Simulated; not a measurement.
# MnPt3: which magnetic order is lowest

Aim: find out whether MnPt3 carries moments, and which collinear order costs least.

Program: an electronic-structure code. Level of theory: PBE; plane-wave spin-polarised DFT, collinear, default PAW files, self-consistent single point. Results are calculated unless marked as measured.

### Step 1. Set-up

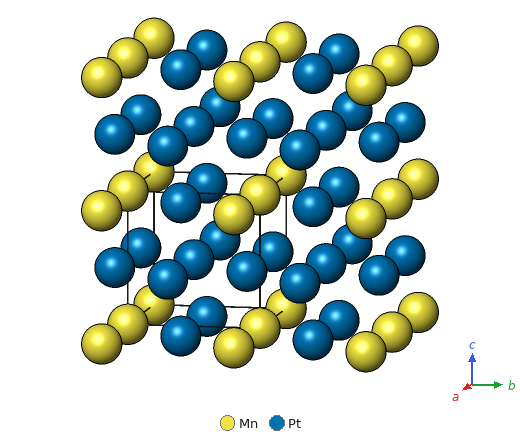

The cell as given, slightly off an axis (manganese yellow, platinum blue). 2×2×2 cells are drawn. Some periodic images of atoms are drawn too.

### Step 2. Run 1 (ferro +)

The first start has every moment pointing the same way.

The input, input.yaml:

```yaml
crystal:
  lattice:
    - [3.9, 0.0, 0.0]
    - [0.0, 3.9, 0.0]
    - [0.0, 0.0, 3.9]
  atoms:
    - { symbol: Mn, position: [0.0, 0.0, 0.0], spin: 3.5 }
    - { symbol: Pt, position: [0.0, 0.5, 0.5] }
    - { symbol: Pt, position: [0.5, 0.0, 0.5] }
    - { symbol: Pt, position: [0.5, 0.5, 0.0] }
magnetization:
  spin_polarized: true
kpoints:
  mp_grid: { grid: [12, 12, 12] }
hamiltonian:
  xc: pbe
scf:
  occupations: { method: fermi_dirac, width: 0.05 }
  lower_state_search: "off"
checkpoint:
  write: ground.run
  compress: false
  write_wavefunctions: false
  write_every: 100000
output:
  write_density: true
  write_potential: true
  elf: true
  volumetric_format: npy
```

Started as:

```console
dft run input.yaml --threads 2 --pin off --max-ram 5120MiB --backend cpu --events-out ev --progress --plain --runs-dir out
```

Numbers of over 12 decimals in the logs are rounded to 6 here.

The program printed:

```text
Engine: dft, aarch64-unknown-linux-gnu
Pseudopotentials: kind: paw
Pseudopotential: Mn, paw, valence charge 15, recommended cutoff 420 eV (normal), Mn.paw
Pseudopotential: Pt, paw, valence charge 18, recommended cutoff 420 eV (normal), Pt.paw
Functional definition: PBE
  parameter kappa = 0.804
  parameter beta = 0.066725
  exchange = pbe_x(kappa = kappa, mu = beta*pi^2/3)
  correlation = pbe_c(beta = beta)
Crystal: 4 atoms, lattice volume = 59.319 Å³
Basis set: ecut = 420 eV, 1189 PW (Γ)
Bands: 44, of which v1, the nominal top of the filled ones, is band 35 counted from 1 (34 counted from 0)
Symmetry: 48 space group operations
Space group: Pm-3m (ITA 221), of the structure as read, at distance tolerance 3.9e-5 Å
Magnetic group: BNS 221.92 (UNI 1594), of the structure as read, at distance tolerance 3.9e-5 Å
k-points: 84 of 1728
Non-local potential: Mn, projectors of the file, l = 0: 3, l = 1: 2, l = 2: 3, l = 3: 1
Non-local potential: Pt, projectors of the file, l = 0: 3, l = 1: 2, l = 2: 2, l = 3: 1
PAW form: soft (Blöchl's): semilocal exchange-correlation on the pseudo side does not see the compensation charge
PAW one-centre angular grid: Mn, 590 points (default); XC on 64 Gauss nodes
PAW one-centre angular grid: Pt, 590 points (default); XC on 64 Gauss nodes
Initial density: superposition of atomic densities (chi_scale 0.1, normalization cell, long waves kept (reshape's long-wave potential 0.00 eV rms))
Starting moments: Σ|m| = 3.5 μB on 1 of 4 sites
Initial wavefunctions: pseudopotential atomic-orbital guess
Functional: x = pbe(κ = 0.804, μ = 0.219515), c = pbe(β = 0.066725)
SCF iter   1: F=—  HF=-41484.550886 eV  |F-HF|=—  |Δ(HF+E_count)|=         —  Δρ=3.59e-1 (↑1.40e-1 ↓3.59e-1)  dr2=2.01e2  dr2_m=8.21e0  M=1.090 μB ∫|m|=1.121 μB  β_m=0.30  ethr=3.10e-3  ⟨swp⟩=5.8  Hψ=23889  notcnv=0  defer=50
preconditioner: auto → Kerker (q_TF=auto, 2.798 Å⁻¹)  [metal: Δε(μ)=0.003 eV  Ē_g=8.510 eV  σ=0.050 eV  W_gap=0.02  n_scr=26 (ndim 8)  ℏωp=29.3 eV  f_vac=0.000  D(μ)=7.25/eV (n_scr^D=92)]
spin=Collinear: Kerker preconditioning applied to the charge; magnetization (m = ρ↑ − ρ↓) channel mixes plain (no charge-response kernel on spin).
SCF iter   2: F=—  HF=-41474.835818 eV  |F-HF|=—  |Δ(HF+E_count)|=    9.72e0  Δρ=2.01e-1 (↑2.01e-1 ↓9.95e-2)  dr2=4.71e1  dr2_m=1.46e0  M=2.860 μB ∫|m|=2.930 μB  β_m=0.30  ethr=3.10e-3  ⟨swp⟩=4.0  Hψ=17731  notcnv=0  defer=344
SCF iter   3: F=—  HF=-41469.770365 eV  |F-HF|=—  |Δ(HF+E_count)|=    5.07e0  Δρ=5.19e-2 (↑2.58e-2 ↓5.19e-2)  dr2=2.32e0  dr2_m=2.11e-1  M=3.966 μB ∫|m|=4.064 μB  β_m=0.30  ethr=3.10e-3  ⟨swp⟩=3.9  Hψ=16713  notcnv=0  defer=403
SCF iter   4: F=—  HF=-41469.553051 eV  |F-HF|=—  |Δ(HF+E_count)|=   2.17e-1  Δρ=6.23e-2 (↑6.23e-2 ↓1.30e-2)  dr2=2.75e0  dr2_m=4.59e-1  M=4.114 μB ∫|m|=4.233 μB  β_m=0.30  ethr=3.10e-3  ⟨swp⟩=3.3  Hψ=14729  notcnv=0  defer=400
SCF iter   5: F=—  HF=-41469.205905 eV  |F-HF|=—  |Δ(HF+E_count)|=   3.47e-1  Δρ=2.72e-2 (↑1.42e-2 ↓2.72e-2)  dr2=1.38e-1  dr2_m=2.11e-1  M=4.074 μB ∫|m|=4.224 μB  β_m=0.30  ethr=3.10e-3  ⟨swp⟩=2.5  Hψ=12683  notcnv=0  defer=361
SCF iter   6: F=—  HF=-41469.237113 eV  |F-HF|=—  |Δ(HF+E_count)|=   3.12e-2  Δρ=2.17e-2 (↑9.43e-3 ↓2.17e-2)  dr2=1.37e-1  dr2_m=1.25e-1  M=4.073 μB ∫|m|=4.243 μB  β_m=0.30  ethr=2.00e-4  ⟨swp⟩=2.5  Hψ=10782  notcnv=0  defer=364
Mixer restart at iter 6: flushing history
spin-set hold released at iteration 6 (the charge has settled, or the pull on large starting moments outlasts its swing): the magnetisation degrees of freedom join the quasi-Newton model from the next iteration; the mixer history was flushed
SCF iter   7: F=—  HF=-41469.240520 eV  |F-HF|=—  |Δ(HF+E_count)|=   3.41e-3  Δρ=1.70e-2 (↑1.70e-2 ↓1.18e-2)  dr2=1.73e-2  dr2_m=1.11e-1  M=4.152 μB ∫|m|=4.334 μB  β_m=0.51  ethr=1.99e-4  ⟨swp⟩=2.1  Hψ=9117  notcnv=0  defer=368
SCF iter   8: F=—  HF=-41469.256715 eV  |F-HF|=—  |Δ(HF+E_count)|=   1.62e-2  Δρ=8.94e-3 (↑7.64e-3 ↓8.94e-3)  dr2=2.76e-3  dr2_m=3.71e-2  M=4.164 μB ∫|m|=4.366 μB  β_m=0.75  ethr=2.51e-5  ⟨swp⟩=2.1  Hψ=11671  notcnv=0  defer=369
SCF iter   9: F=—  HF=-41469.266021 eV  |F-HF|=—  |Δ(HF+E_count)|=   9.31e-3  Δρ=2.98e-3 (↑1.77e-3 ↓2.98e-3)  dr2=2.15e-3  dr2_m=2.93e-3  M=4.197 μB ∫|m|=4.424 μB  β_m=0.79  ethr=4.01e-6  ⟨swp⟩=2.0  Hψ=10839  notcnv=0  defer=370
SCF iter  10: F=—  HF=-41469.266762 eV  |F-HF|=—  |Δ(HF+E_count)|=   7.41e-4  Δρ=7.05e-4 (↑6.57e-4 ↓7.05e-4)  dr2=1.32e-3  dr2_m=1.31e-5  M=4.209 μB ∫|m|=4.447 μB  β_m=0.74  ethr=3.12e-6  ⟨swp⟩=1.6  Hψ=8804  notcnv=0  defer=370
SCF iter  11: F=—  HF=-41469.266642 eV  |F-HF|=—  |Δ(HF+E_count)|=   1.20e-4  Δρ=2.55e-4 (↑2.55e-4 ↓8.37e-5)  dr2=8.83e-5  dr2_m=6.05e-6  M=4.214 μB ∫|m|=4.452 μB  β_m=0.87  ethr=1.91e-6  ⟨swp⟩=1.2  Hψ=7115  notcnv=0  defer=370
SCF iter  12: F=—  HF=-41469.266636 eV  |F-HF|=—  |Δ(HF+E_count)|=   6.07e-6  Δρ=1.75e-4 (↑1.75e-4 ↓8.74e-5)  dr2=3.80e-5  dr2_m=2.91e-6  M=4.217 μB ∫|m|=4.456 μB  β_m=0.93  ethr=1.28e-7  ⟨swp⟩=1.9  Hψ=8407  notcnv=0  defer=370
SCF iter  13: F=—  HF=-41469.266633 eV  |F-HF|=—  |Δ(HF+E_count)|=   2.73e-6  Δρ=8.09e-5 (↑8.09e-5 ↓4.01e-5)  dr2=8.17e-6  dr2_m=6.23e-7  M=4.217 μB ∫|m|=4.456 μB  β_m=0.80  ethr=5.51e-8  ⟨swp⟩=1.0  Hψ=7038  notcnv=0  defer=370
SCF iter  14: F=—  HF=-41469.266633 eV  |F-HF|=—  |Δ(HF+E_count)|=   6.80e-7  Δρ=2.67e-5 (↑2.67e-5 ↓1.17e-5)  dr2=8.34e-7  dr2_m=7.89e-8  M=4.217 μB ∫|m|=4.457 μB  β_m=0.80  ethr=1.18e-8  ⟨swp⟩=1.1  Hψ=7024  notcnv=0  defer=370
SCF iter  15: F=-41469.266632 eV  HF=-41469.266632 eV  |F-HF|=1.47e-8  |Δ(HF+E_count)|=   6.42e-8  Δρ=3.44e-6 (↑3.44e-6 ↓1.76e-6)  dr2=1.68e-8  dr2_m=1.14e-9  M=4.218 μB ∫|m|=4.457 μB  ethr=1.45e-10  ⟨swp⟩=7.1  Hψ=21902  notcnv=0
SCF 1 converged in 15 iterations: F = -41469.266632 eV  dr2 = 1.68e-8
  greatest PAW one-centre occupation: 1.002 electrons in one spin orbital (limit 2), on the Mn atom at site 0 (counted from 0), in its partial waves of l = 1
SCF converged after 15 iterations
Magnetization: 4.2176 μB (36.6088 up, 32.3912 down)
Absolute magnetization: 4.4590 μB (∫|ρ↑−ρ↓|, with the PAW one-centre terms)
Spin contamination: 0.2239 ħ² per cell (⟨S²⟩ above its minimum at these occupations)
Per-site moments (μB) at R_I (Å): [(3.759547, 1.137558), (0.151008, 1.137558), (0.151008, 1.137558), (0.151008, 1.137558)]
Free energy (F): -41469.266632 eV
Harris-Foulkes:  -41469.266632 eV  (|F-HF|=1.47e-8)
Internal energy: -41469.241734 eV  (E = F + TS)
E sigma→0 (E₀):  -41469.254183 eV
Entropy (-TS):   -0.024899 eV (-6.225 meV/atom)
Fermi energy:    21.450299 eV
--- Per-component energies (eV) ---
  E_band       = -629.211493
  E_kinetic    = 2215.969239
  E_local      = -6259.449189  (includes V_loc(G=0)·N_el)
  E_nonlocal   = 845.135838
  E_hartree    = 2396.610030
  E_xc         = -899.610234
  E_vxc        = -1054.793703  (∫ρ·V_xc dr)
  E_paw        = -29665.343330  (= ΣΔE_a)
  E_vpaw       = -1169.291509  (= ΣTr[D̂ρ^β])
  E_aug_tail   = 0.000548  (compensation charges beyond the density's cutoff)
  E_ewald      = -10102.554636
  E_smearing   = -0.024899  (= −TS)
  E_closure    = 0.000000  (closes the sum)
  Σ components = -41469.266632   (vs F -41469.266632, Δ=0.00e0)
--- Band table (eV; the first three rows and the last of 168) ---
  k-point 0 ↑: bands = [... 31 lower, 21.2572, 21.2572, 21.5487, 22.0175, 22.0175, 22.0175, 23.2256, 23.2256, ... 5 higher]
  k-point 1 ↑: bands = [... 31 lower, 21.0207, 21.2562, 21.4689, 21.6644, 21.6644, 22.0177, 22.7814, 23.8074, ... 5 higher]
  k-point 2 ↑: bands = [... 31 lower, 20.9003, 21.2535, 21.2569, 21.2569, 21.2599, 21.7564, 22.0183, 24.8165, ... 5 higher]
  k-point 83 ↓: bands = [... 31 lower, 21.1222, 21.7074, 21.7074, 21.7074, 23.4107, 23.4107, 23.4107, 23.8179, ... 5 higher]
```

Run time: 33 s. Hardware: 2 threads of Arm Neoverse N1, shared host; peak memory 0.54 GiB.

In the SCF lines HF is the Harris–Foulkes energy and dr2 the Hartree energy of the density residual, in eV; the loop may stop once dr2 is under the threshold and the program's other checks hold. Hψ counts applications of the Hamiltonian.

Site moment by atom:

```
atom  site moment (μB)
 Mn1              3.76
 Pt2              0.15
 Pt3              0.15
 Pt4              0.15
```

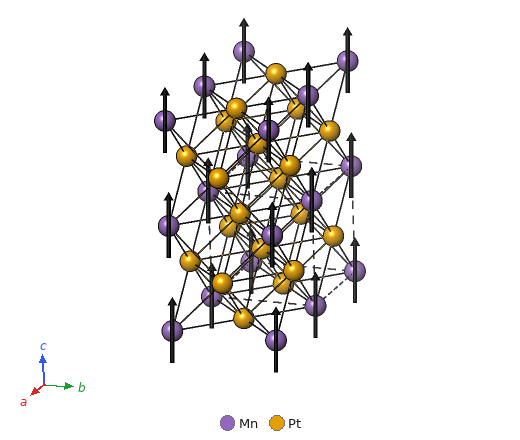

Site moment as arrows, the longest 3.76 μB. Up and down stand for the sign. Arrows give size and sign along the axis of quantisation, drawn up and down the page. 2×1×2 cells are drawn. Some periodic images of atoms are drawn too.

The run ends ferromagnetic, with moments up to 3.76 μB.

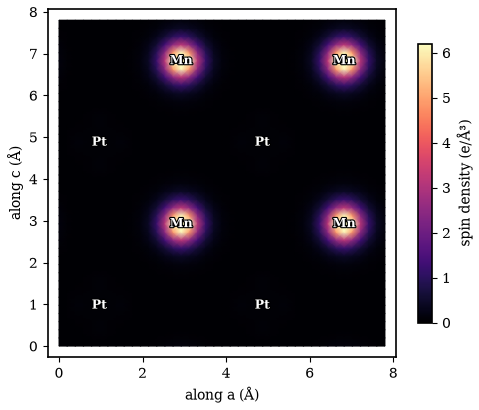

Spin density in the ac plane at fractional y = 0.000, with atoms of Mn and Pt within 0.2 Å of it. The map starts off the cell's origin, so that atoms lie inside it.

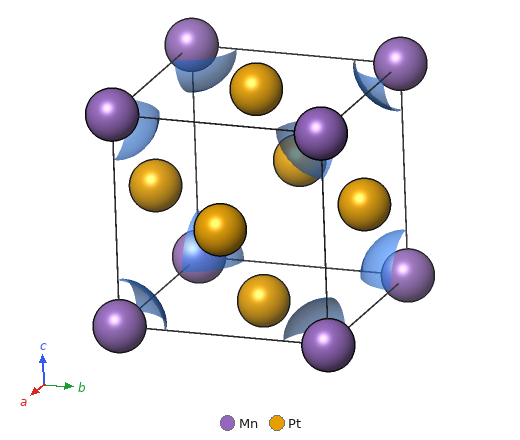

Surface of spin density = 0.31 e/Å³, which holds about 70 % of the integral of its size.

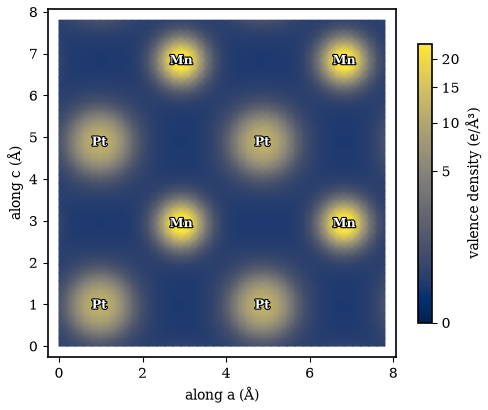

Valence density in the ac plane at fractional y = 0.000, with atoms of Mn and Pt within 0.2 Å of it. It is the smooth field of the valence electrons, not physical close to the nuclei. The map starts off the cell's origin, so that atoms lie inside it. The colour scale is stretched toward low values.

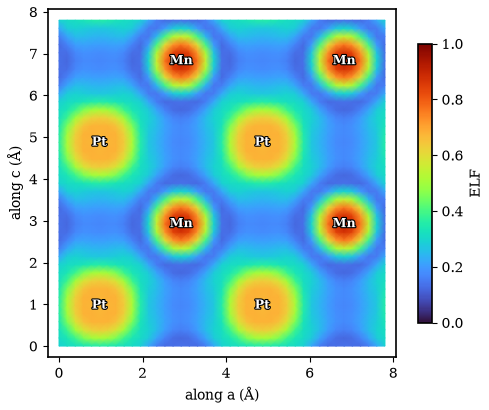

ELF in the ac plane at fractional y = 0.000, with atoms of Mn and Pt within 0.2 Å of it. It is the smooth field of the valence electrons, not physical close to the nuclei. The map starts off the cell's origin, so that atoms lie inside it.

### Step 3. Run 2 (antiferro q=(0,1/2,1/2) +−)

Wavevectors q are in fractions of the reciprocal vectors of the first cell as typed.

Now an order with opposed moments, at the same cutoff and smearing.

The cell is doubled to 8 atoms to hold this order.

input.yaml, the sections that differ from step 2:

```yaml
crystal:
  lattice:
    - [3.9, 0.0, 0.0]
    - [0.0, 7.8, 0.0]
    - [0.0, 3.9, 3.9]
  atoms:
    - { symbol: Mn, position: [0.0, 0.0, 0.0], spin: 3.5 }
    - { symbol: Mn, position: [0.0, 0.5, 0.0], spin: -3.5 }
    - { symbol: Pt, position: [0.0, 0.0, 0.5] }
    - { symbol: Pt, position: [0.0, 0.5, 0.5] }
    - { symbol: Pt, position: [0.5, 0.75, 0.5] }
    - { symbol: Pt, position: [0.5, 0.25, 0.5] }
    - { symbol: Pt, position: [0.5, 0.25, 0.0] }
    - { symbol: Pt, position: [0.5, 0.75, 0.0] }
kpoints:
  mp_grid: { grid: [12, 6, 12] }
# magnetization, hamiltonian, scf, checkpoint: as in step 2
# output: removed
```

The program printed:

```text
[...]
Crystal: 8 atoms, lattice volume = 118.638 Å³
Basis set: ecut = 420 eV, 2321 PW (Γ)
Bands: 87, of which v1, the nominal top of the filled ones, is band 69 counted from 1 (68 counted from 0)
Symmetry: 16 space group operations
[...]
k-points: 112 of 864
[...]
Starting moments: Σ|m| = 7 μB on 2 of 8 sites
Starting magnetic order: antiferromagnet; a translation exchanges its spin sublattices: spin-degenerate at every k-point
[...]
SCF iter   1: F=—  HF=-82969.108862 eV  |F-HF|=—  |Δ(HF+E_count)|=         —  Δρ=2.74e-1 (↑2.74e-1 ↓2.74e-1)  dr2=4.05e2  dr2_m=1.68e1  M=0.000 μB ∫|m|=1.396 μB  β_m=0.30  ethr=3.10e-3  ⟨swp⟩=4.7  Hψ=29446  notcnv=0  defer=338
[...]
SCF iter  13: F=-82938.471936 eV  HF=-82938.471936 eV  |F-HF|=2.26e-9  |Δ(HF+E_count)|=   8.38e-9  Δρ=1.35e-6 (↑1.35e-6 ↓1.35e-6)  dr2=5.15e-9  dr2_m=7.11e-10  M=0.000 μB ∫|m|=8.132 μB  ethr=7.25e-11  ⟨swp⟩=2.0  Hψ=17892  notcnv=0
SCF 1 converged in 13 iterations: F = -82938.471936 eV  dr2 = 5.15e-9
[...]
SCF converged after 13 iterations
Magnetization: 0.0000 μB (69.0000 up, 69.0000 down)
Absolute magnetization: 8.1589 μB (∫|ρ↑−ρ↓|, with the PAW one-centre terms)
[...]
Per-site moments (μB) at R_I (Å): [(3.736820, 1.137558), (-3.736820, 1.137558), (2.2272234524695174e-16, 1.137558), (-2.9770471288212725e-16, 1.137558), (-1.2209250855681815e-17, 1.137558), (2.206093017113779e-17, 1.137558), (-2.804602931183255e-16, 1.137558), (3.6349686371010934e-16, 1.137558)]
Free energy (F): -82938.471936 eV
[...]
Internal energy: -82938.410110 eV  (E = F + TS)
E sigma→0 (E₀):  -82938.441023 eV
Entropy (-TS):   -0.061825 eV (-7.728 meV/atom)
Fermi energy:    21.495688 eV
[...]
```

Run time: 79 s. Hardware: 2 threads; peak memory 1.4 GiB.

Site moment by atom:

```
atom  site moment (μB)
 Mn1              3.74
 Mn2             -3.74
 Pt3              0.00
 Pt4              0.00
 Pt5              0.00
 Pt6              0.00
 Pt7              0.00
 Pt8              0.00
```

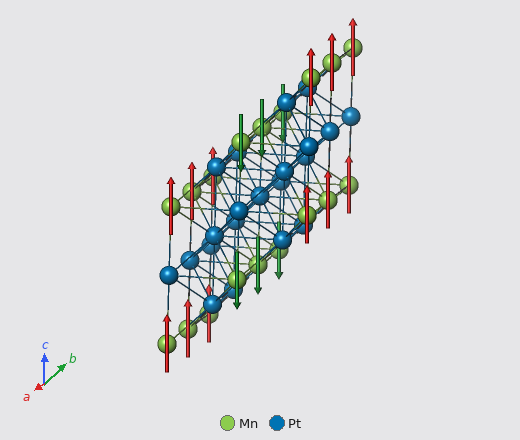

Site moment as arrows, the longest 3.74 μB. Up and down stand for the sign. Arrows give size and sign along the axis of quantisation, drawn up and down the page. The two directions have two colours. 2×1×1 cells are drawn. Some periodic images of atoms are drawn too.

The run ends antiferromagnetic, with moments up to 3.74 μB, 7.67 meV an atom above the first run in free energy.

[end of part 1 of 2]

[Logs and program files are shortened in this print: banners, set-up blocks, solver, clock and traceback lines can be left out without a mark of their own.]

[Logs are printed without paths, hosts, clocks, repeated set-up lines and the standing remarks that a program may print on its own settings, such as how far it seeks lower states.]

[Hosts, paths, dates, database ids (printed as entryN), source tags and the programs' standing remarks are cut or masked in the printed files.]

[Where a cell is said to come from a database of computed structures, the database is the Materials Project.]
